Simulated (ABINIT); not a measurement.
# RbCl: infrared lines

RbCl (space group Pm3̄m, No. 221), with a = 3.785 Å. The modes were computed with LDA in ABINIT (a plane-wave cutoff of 653 eV and 6 × 6 × 6 k-points), at the computed lattice constants. Each line is drawn with a width of 4 cm⁻¹, chosen for the plot; the lines are those of transverse modes, and the longitudinal ones of polar modes lie higher.

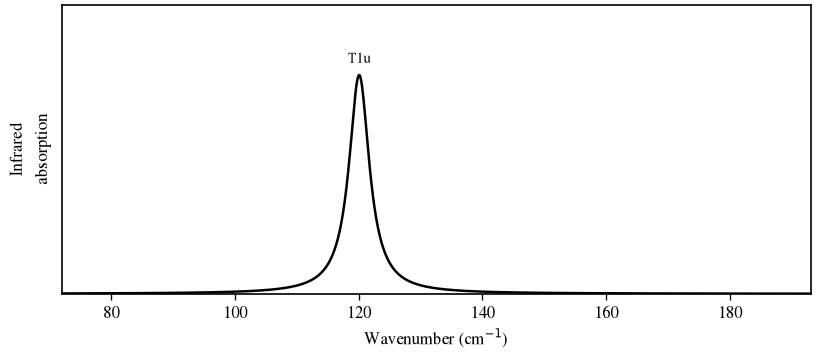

With two atoms in the primitive cell there are 3 optical modes. The two transverse ones lie at 120.1 cm⁻¹; the longitudinal one is lifted by its electric field. The vibrations raise the dielectric constant from 2.90 (electrons alone) to 6.72. By the Lyddane–Sachs–Teller relation the longitudinal partner of the single infrared mode then lies at 183 cm⁻¹.

RbCl normally takes another structure (Fm3̄m).

Wall times in the study that this comes from, which may hold more runs than are used here (ABINIT, LDA, RbCl, 2 atoms, k-mesh 6×6×6, cutoff 24 Ha), on shared hosts:

| run | hardware | wall time |
| --- | --- | --- |
| single point | 2 MPI ranks of Arm Neoverse N1 | 6.8 s |
| zone-centre linear response | 2 MPI ranks of Arm Neoverse N1 | 2.4 min |
| zone-centre analysis | 1 thread of Arm Neoverse N1 | 0.56 s |

Each time is that of one step. Some steps read the files of earlier runs, which need not all be listed here.
